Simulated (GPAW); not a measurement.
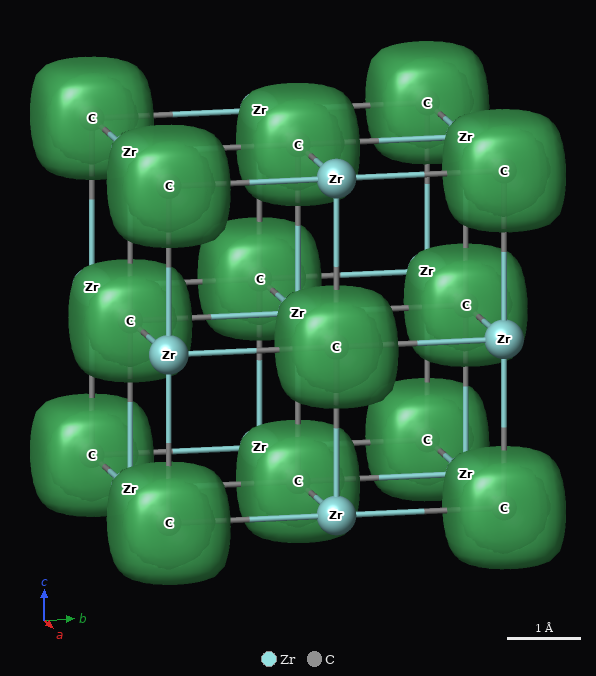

ZrC. Isosurface of the electron localisation function at 0.75 (green), seen slightly off an axis. Core shells and regions of very low density are left out. Sticks mark near contacts.

Space group Fm-3m; computed pressure about −4 GPa in this cell.

The calculation used GPAW Kohn-Sham DFT of a periodic cell, PBE, GPAW PAW data sets (gpaw-data 1.2.1) in GPAW 26.7.0.

What do the ELF domains correspond to?

Answer. The surface consists of four regions wrapped around C (the valence shell of each), counted in one cell of 8 atoms. Regions shared between cells count once. Along the contacts the grid gives the following. Zr–C (2.37 Å): the ELF peaks at about 0.80 in the valence shell of C, 0.7 Å from its nucleus, and drops to about 0.25 between the two atoms: no shared electron pair shows on this line.

Cost: the PBE single point behind this (2 atoms in its input) needed 28 s on one thread of Arm Neoverse V1. The host was shared with other jobs.
